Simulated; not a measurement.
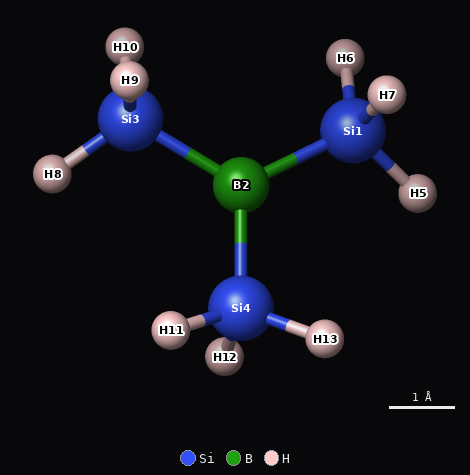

**Figure 1.** The structure as given in the input (ball-and-stick view, seen at a tilt; atoms are numbered from 1 in the order of the input).

Run report: BSi₃H₉, molecular dynamics (part 1 of 2)

The run: molecular dynamics of BSi₃H₉, SMILES [SiH3]B([SiH3])[SiH3]. Method and program: RKS PBE/6-31G*.

The geometry comes from this level: PBE0-D4/def2-TZVP. Figures and captions count atoms from 1; the log counts them from 0 in places.

**The program's output**
```
Functional definition: PBE
  name "PBE"
  cite "Perdew, Burke & Ernzerhof, Phys. Rev. Lett. 77, 3865 (1996) doi:10.1103/PhysRevLett.77.3865"
  parent pbe
  parameter kappa = 0.804
  parameter beta = 0.06672455060314922
  exchange = pbe_x(kappa = kappa, mu = beta*pi^2/3)
  correlation = pbe_c(beta = beta)
1163 factors; their error is unknown
mean field evaluation 1: about -24436.9101 eV, gradient 2.0e1 eV
mean field evaluation 2: about -24437.3200 eV, gradient 1.9e1 eV
mean field evaluation 4: about -24438.6773 eV, gradient 7.0e-1 eV
mean field evaluation 8: about -24438.5655 eV, gradient 1.4e-1 eV
mean field -24438.56551230 eV, -898.1007175222 hartree, gradient 3.8e-5 eV, S^2 0.000000; 0 other end points of the search recorded, 0 dependent functions left out
the calculation of the forces begins
reference -24438.56555993 eV, -898.1007192727 hartree; 28, 28 occupied and 62, 62 virtual orbitals, 1163 factors
md step     0: t =     0.00 fs  T =   700.0 K  F+E_penalty+E_count = -24438.56551230 eV  E_kin = 0.995302 eV  conserved = -24437.57021030 eV  (24 SCF iters)
these checks for a lower state are left out or cut short: starts, cluster_reference, orbital_swaps, neighbouring_geometries, increment
1163 factors; their error is unknown
mean field evaluation 16: about -24438.5537 eV, gradient 2.1e0 eV
mean field -24438.46065393 eV, -898.0968640484 hartree, gradient 2.3e-5 eV, S^2 0.000000; 0 other end points of the search recorded, 0 dependent functions left out
the calculation of the forces begins
reference -24438.46070163 eV, -898.0968658012 hartree; 28, 28 occupied and 62, 62 virtual orbitals, 1163 factors
md step     1: t =     1.00 fs  T =   629.0 K  F+E_penalty+E_count = -24438.46065393 eV  E_kin = 0.894315 eV  conserved = -24437.56634133 eV  (26 SCF iters)
[... from here on the SCF iterations and repeated set-up lines of each step are left out, up to the last step ...]
md step     2: t =     2.00 fs  T =   490.0 K  F+E_penalty+E_count = -24438.25372696 eV  E_kin = 0.696743 eV  conserved = -24437.55700538 eV  (26 SCF iters)
md step     3: t =     3.00 fs  T =   376.5 K  F+E_penalty+E_count = -24438.08560665 eV  E_kin = 0.535320 eV  conserved = -24437.55035854 eV  (27 SCF iters)
md step     4: t =     4.00 fs  T =   352.3 K  F+E_penalty+E_count = -24438.05384222 eV  E_kin = 0.500869 eV  conserved = -24437.55313483 eV  (26 SCF iters)
md step     5: t =     5.00 fs  T =   394.5 K  F+E_penalty+E_count = -24438.12076314 eV  E_kin = 0.560899 eV  conserved = -24437.56016996 eV  (27 SCF iters)
md step     6: t =     6.00 fs  T =   434.6 K  F+E_penalty+E_count = -24438.18094356 eV  E_kin = 0.617876 eV  conserved = -24437.56358528 eV  (26 SCF iters)
md step     7: t =     7.00 fs  T =   430.3 K  F+E_penalty+E_count = -24438.17372434 eV  E_kin = 0.611796 eV  conserved = -24437.56271366 eV  (27 SCF iters)
md step     8: t =     8.00 fs  T =   382.3 K  F+E_penalty+E_count = -24438.10299789 eV  E_kin = 0.543634 eV  conserved = -24437.56044554 eV  (27 SCF iters)
md step     9: t =     9.00 fs  T =   311.5 K  F+E_penalty+E_count = -24438.00000805 eV  E_kin = 0.442980 eV  conserved = -24437.55840805 eV  (27 SCF iters)
md step    10: t =    10.00 fs  T =   241.8 K  F+E_penalty+E_count = -24437.89835188 eV  E_kin = 0.343786 eV  conserved = -24437.55622675 eV  (27 SCF iters)
md step    11: t =    11.00 fs  T =   200.0 K  F+E_penalty+E_count = -24437.83587984 eV  E_kin = 0.284397 eV  conserved = -24437.55340949 eV  (27 SCF iters)
md step    12: t =    12.00 fs  T =   216.2 K  F+E_penalty+E_count = -24437.85703289 eV  E_kin = 0.307427 eV  conserved = -24437.55182613 eV  (27 SCF iters)
md step    13: t =    13.00 fs  T =   303.5 K  F+E_penalty+E_count = -24437.98343249 eV  E_kin = 0.431524 eV  conserved = -24437.55454811 eV  (27 SCF iters)
md step    14: t =    14.00 fs  T =   432.6 K  F+E_penalty+E_count = -24438.17264385 eV  E_kin = 0.615039 eV  conserved = -24437.56089606 eV  (27 SCF iters)
md step    15: t =    15.00 fs  T =   539.9 K  F+E_penalty+E_count = -24438.32984790 eV  E_kin = 0.767636 eV  conserved = -24437.56641623 eV  (27 SCF iters)
md step    16: t =    16.00 fs  T =   569.9 K  F+E_penalty+E_count = -24438.37269903 eV  E_kin = 0.810365 eV  conserved = -24437.56762041 eV  (27 SCF iters)
md step    17: t =    17.00 fs  T =   512.4 K  F+E_penalty+E_count = -24438.28583666 eV  E_kin = 0.728558 eV  conserved = -24437.56365120 eV  (27 SCF iters)
md step    18: t =    18.00 fs  T =   411.8 K  F+E_penalty+E_count = -24438.13451466 eV  E_kin = 0.585480 eV  conserved = -24437.55637267 eV  (25 SCF iters)
md step    19: t =    19.00 fs  T =   342.8 K  F+E_penalty+E_count = -24438.03087558 eV  E_kin = 0.487459 eV  conserved = -24437.55158705 eV  (27 SCF iters)
md step    20: t =    20.00 fs  T =   351.6 K  F+E_penalty+E_count = -24438.04536574 eV  E_kin = 0.499883 eV  conserved = -24437.55447161 eV  (27 SCF iters)
md step    21: t =    21.00 fs  T =   411.8 K  F+E_penalty+E_count = -24438.13656099 eV  E_kin = 0.585479 eV  conserved = -24437.56102490 eV  (27 SCF iters)
md step    22: t =    22.00 fs  T =   458.7 K  F+E_penalty+E_count = -24438.20538308 eV  E_kin = 0.652278 eV  conserved = -24437.56418986 eV  (27 SCF iters)
md step    23: t =    23.00 fs  T =   453.0 K  F+E_penalty+E_count = -24438.19508591 eV  E_kin = 0.644113 eV  conserved = -24437.56330102 eV  (27 SCF iters)
md step    24: t =    24.00 fs  T =   395.6 K  F+E_penalty+E_count = -24438.11003407 eV  E_kin = 0.562431 eV  conserved = -24437.56113346 eV  (27 SCF iters)
md step    25: t =    25.00 fs  T =   306.9 K  F+E_penalty+E_count = -24437.98074495 eV  E_kin = 0.436400 eV  conserved = -24437.55891655 eV  (27 SCF iters)
md step    26: t =    26.00 fs  T =   213.9 K  F+E_penalty+E_count = -24437.84467401 eV  E_kin = 0.304090 eV  conserved = -24437.55596975 eV  (27 SCF iters)
md step    27: t =    27.00 fs  T =   150.9 K  F+E_penalty+E_count = -24437.75118345 eV  E_kin = 0.214553 eV  conserved = -24437.55262265 eV  (27 SCF iters)
md step    28: t =    28.00 fs  T =   151.9 K  F+E_penalty+E_count = -24437.75142175 eV  E_kin = 0.215945 eV  conserved = -24437.55200885 eV  (27 SCF iters)
md step    29: t =    29.00 fs  T =   221.3 K  F+E_penalty+E_count = -24437.85337019 eV  E_kin = 0.314698 eV  conserved = -24437.55591427 eV  (27 SCF iters)
these checks for a lower state are left out or cut short: starts, cluster_reference, orbital_swaps, neighbouring_geometries, increment
1163 factors; their error is unknown
mean field -24437.99903156 eV, -898.0798997391 hartree, gradient 2.2e-5 eV, S^2 0.000000; 0 other end points of the search recorded, 0 dependent functions left out
the calculation of the forces begins
reference -24437.99907875 eV, -898.0799014735 hartree; 28, 28 occupied and 62, 62 virtual orbitals, 1163 factors
1163 factors; their error is unknown
mean field evaluation 256: about -24437.9990 eV, gradient 1.7e-3 eV
mean field -24437.99903156 eV, -898.0798997391 hartree, gradient 2.2e-5 eV, S^2 0.000000; 1 other end points of the search recorded, 0 dependent functions left out
the calculation of the forces begins
reference -24437.99907875 eV, -898.0799014735 hartree; 28, 28 occupied and 62, 62 virtual orbitals, 1163 factors
md step    30: t =    30.00 fs  T =   320.9 K  F+E_penalty+E_count = -24437.99903156 eV  E_kin = 0.456251 eV  conserved = -24437.56110873 eV  (25 SCF iters)
```

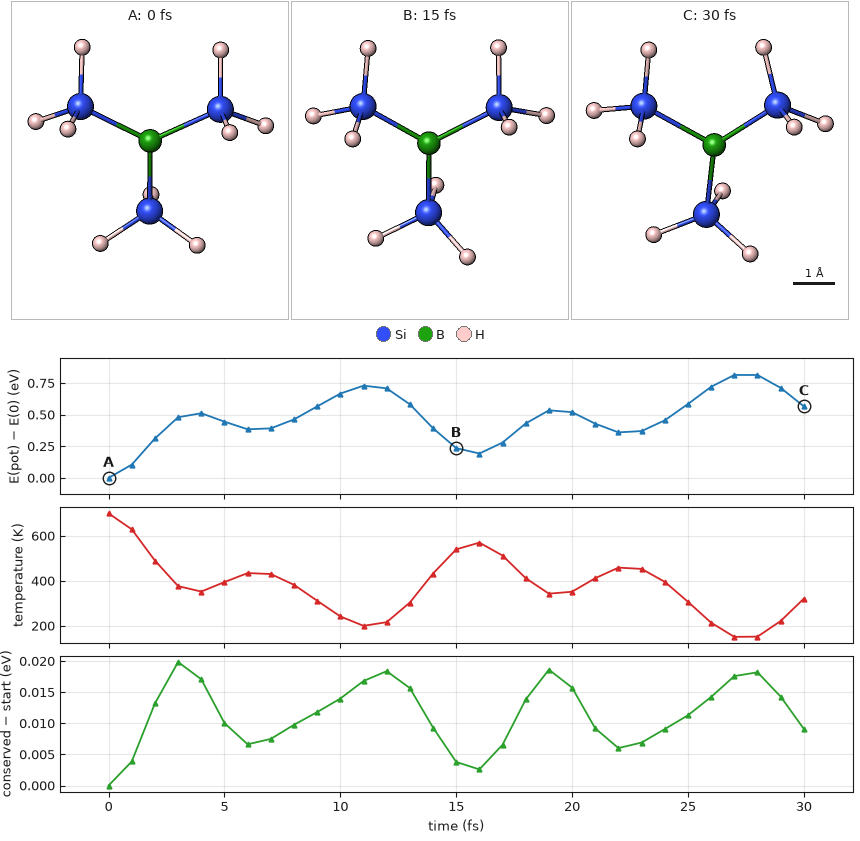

**Figure 2.** Frames of the molecular dynamics (ball-and-stick, seen at a tilt) above the curves, on which the letters mark them. The trajectory kept here has 31 frames over 30 fs. The temperature starts at 700 K, ranges from 151 to 700 K and averages 363 K over the second half. The potential energy ends 0.566 eV above its first value. The conserved quantity stays within 0.02 eV. After an unweighted best fit of the last frame on the first, the root-mean-square displacement is 0.28 Å, and H6 has moved furthest (0.45 Å).

```
Total energy: -24437.99907875 eV, -898.0799014735 hartree
Atom 0 at    -0.791644     1.713532    -0.696453 Å, force    -0.095475    -0.162146    -0.827654 eV/Å
Atom 1 at    -0.102299    -0.016991    -0.078681 Å, force     1.119672    -0.721930     0.995877 eV/Å
Atom 2 at     1.328651     0.190560     1.395937 Å, force     0.786989     0.121734    -1.633041 eV/Å
Atom 3 at    -0.543556    -1.895525    -0.604848 Å, force    -0.533664     1.410365    -0.440834 eV/Å
Atom 4 at    -2.124921     1.502708    -1.360990 Å, force    -0.318066     0.365777     0.439808 eV/Å
Atom 5 at    -0.569203     2.745525     0.359818 Å, force    -0.423589     0.270562    -0.054418 eV/Å
Atom 6 at    -0.027488     2.102371    -1.924286 Å, force     0.376265     0.123584    -0.018908 eV/Å
Atom 7 at     1.536093    -0.826135     2.481749 Å, force     0.044023    -0.090589    -0.134160 eV/Å
Atom 8 at     2.563376     0.167510     0.307824 Å, force    -1.017218    -0.180343     1.069939 eV/Å
Atom 9 at     1.497458     1.560363     1.975814 Å, force    -0.155380     0.058803     0.176991 eV/Å
Atom 10 at     0.157282    -2.987816     0.015883 Å, force     0.825234    -0.920131     0.199619 eV/Å
Atom 11 at    -1.817867    -1.880371     0.121681 Å, force    -0.857082    -0.016899     0.589726 eV/Å
Atom 12 at    -1.044391    -2.095194    -1.989518 Å, force     0.248291    -0.258788    -0.362945 eV/Å
Dipole moment:    -0.048888    -0.033730     0.035417 e Å
```

**Trajectory as extended XYZ (Å, eV, eV/Å), 16 of the 31 frames kept, from step=0 to step=30**
```
13
Properties=species:S:1:pos:R:3:forces:R:3 step=0 time_fs=0.0 energy=-24438.56551 temperature=700.0
Si   -0.8436    1.6445   -0.7881    0.0105  -0.1329   0.1432
B    -0.0307    0.0206    0.0481    0.0087  -0.0039  -0.0062
Si    1.4001    0.1482    1.4391   -0.1865  -0.0008  -0.0530
Si   -0.5874   -1.7860   -0.6027    0.1115   0.1612  -0.0060
H    -2.2087    1.4080   -1.3345   -0.2238  -0.0043  -0.1254
H    -0.8811    2.8482    0.0865   -0.0097   0.2328   0.1113
H     0.0636    1.9365   -1.9412    0.1281   0.0757  -0.2057
H     1.4827   -1.0520    2.3170    0.0599  -0.1951   0.1556
H     2.6624    0.2128    0.6387    0.2307   0.0090  -0.1028
H     1.3343    1.3629    2.2967    0.0336   0.2019   0.1544
H     0.4536   -2.8408   -0.4596    0.1424  -0.2108   0.0270
H    -1.7201   -2.1302    0.3133   -0.1919  -0.0916   0.1326
H    -1.1046   -1.8077   -1.9988   -0.1133  -0.0411  -0.2249
13
Properties=species:S:1:pos:R:3:forces:R:3 step=2 time_fs=2.0 energy=-24438.25373 temperature=490.0
Si   -0.8403    1.6486   -0.7852    0.7453  -0.3373   0.4396
B    -0.0222    0.0053    0.0565   -0.3584   0.2226  -0.3374
Si    1.3941    0.1514    1.4313   -1.9007   0.2991   0.9314
Si   -0.5867   -1.7869   -0.6069    0.7775  -0.9595   1.2191
H    -2.1992    1.4837   -1.2511   -0.9609  -0.2842  -0.5968
H    -0.9252    2.8403    0.0688    0.1730   0.5296   0.4263
H     0.0911    1.9539   -1.9137    0.0612   0.0683  -0.2725
H     1.5056   -1.0098    2.3010    0.0274  -0.7287   0.5916
H     2.5557    0.1647    0.6663    2.1951   0.1402  -1.3893
H     1.3243    1.3735    2.2669    0.0537   0.3107   0.2046
H     0.5088   -2.9129   -0.4403   -0.7978   0.7215  -0.0089
H    -1.7586   -2.0791    0.3619    0.3991  -0.0008  -0.3783
H    -1.0564   -1.8921   -1.9786   -0.4145   0.0187  -0.8294
13
Properties=species:S:1:pos:R:3:forces:R:3 step=4 time_fs=4.0 energy=-24438.05384 temperature=352.3
Si   -0.8361    1.6524   -0.7817    0.7370  -0.2479   0.5210
B    -0.0150   -0.0092    0.0637   -0.6733   0.4125  -0.6499
Si    1.3857    0.1550    1.4247   -1.8595   0.3789   1.3182
Si   -0.5850   -1.7891   -0.6095    0.8755  -1.4623   1.4632
H    -2.2242    1.5488   -1.1896   -0.8560  -0.4118  -0.7124
H    -0.9627    2.8517    0.0667    0.3543   0.4423   0.4515
H     0.1206    1.9739   -1.8963   -0.1111   0.0285  -0.1994
H     1.5295   -0.9942    2.3066   -0.0146  -0.7087   0.6179
H     2.5283    0.1216    0.6436    2.3411   0.1540  -1.5409
H     1.3164    1.3954    2.2446    0.1029   0.2122   0.1158
H     0.5349   -2.9587   -0.4212   -1.1528   1.0984   0.0000
H    -1.7826   -2.0282    0.3966    0.6998  -0.0053  -0.6712
H    -1.0233   -1.9757   -1.9883   -0.4433   0.1092  -0.7138
13
Properties=species:S:1:pos:R:3:forces:R:3 step=6 time_fs=6.0 energy=-24438.18094 temperature=434.6
Si   -0.8309    1.6558   -0.7775   -0.0142   0.1272   0.5243
B    -0.0102   -0.0222    0.0686   -0.8679   0.5750  -0.9227
Si    1.3750    0.1591    1.4199    0.1411  -0.0052   0.7701
Si   -0.5821   -1.7933   -0.6102    0.6549  -1.5879   0.7964
H    -2.2800    1.5984   -1.1547    0.0185  -0.4486  -0.5556
H    -0.9867    2.8792    0.0812    0.5035   0.0314   0.2204
H     0.1458    1.9949   -1.8864   -0.2991  -0.0243  -0.0750
H     1.5528   -1.0043    2.3348   -0.0855  -0.1586   0.2094
H     2.5852    0.0846    0.5656    0.4688   0.2317  -0.2879
H     1.3125    1.4251    2.2265    0.1591  -0.0117  -0.0344
H     0.5179   -2.9635   -0.4021   -1.0702   1.0388   0.0533
H    -1.7805   -1.9777    0.4063    0.6634  -0.0805  -0.6894
H    -1.0067   -2.0548   -2.0238   -0.2724   0.3127  -0.0089
13
Properties=species:S:1:pos:R:3:forces:R:3 step=8 time_fs=8.0 energy=-24438.10300 temperature=382.3
Si   -0.8257    1.6594   -0.7726   -0.7321   0.5081   0.5635
B    -0.0085   -0.0331    0.0702   -0.9371   0.7070  -1.1268
Si    1.3643    0.1632    1.4161    1.6287  -0.4467   0.4544
Si   -0.5783   -1.7997   -0.6098    0.2989  -1.2315  -0.1518
H    -2.3354    1.6309   -1.1411    0.8276  -0.4569  -0.3732
H    -0.9917    2.9080    0.1042    0.5757  -0.3840  -0.0420
H     0.1598    2.0151   -1.8795   -0.4093  -0.0656   0.0056
H     1.5728   -1.0205    2.3709   -0.1604   0.4101  -0.2495
H     2.6616    0.0565    0.4757   -0.9363   0.3250   0.6977
H     1.3146    1.4544    2.2072    0.1936  -0.2120  -0.1453
H     0.4609   -2.9297   -0.3807   -0.5399   0.5004   0.1755
H    -1.7539   -1.9303    0.3903    0.2979  -0.1864  -0.4311
H    -1.0005   -2.1220   -2.0599   -0.1074   0.5328   0.6231
```

A run of the calculation behind this (13 atoms in its input) took 29 s of wall time on 4 threads of Arm Neoverse V2. Launch command: `dft run in.yaml --threads 4 --pin off --events-out ev --progress --plain --max-ram 10444MiB`. The host was shared with other jobs. The program was a development build.
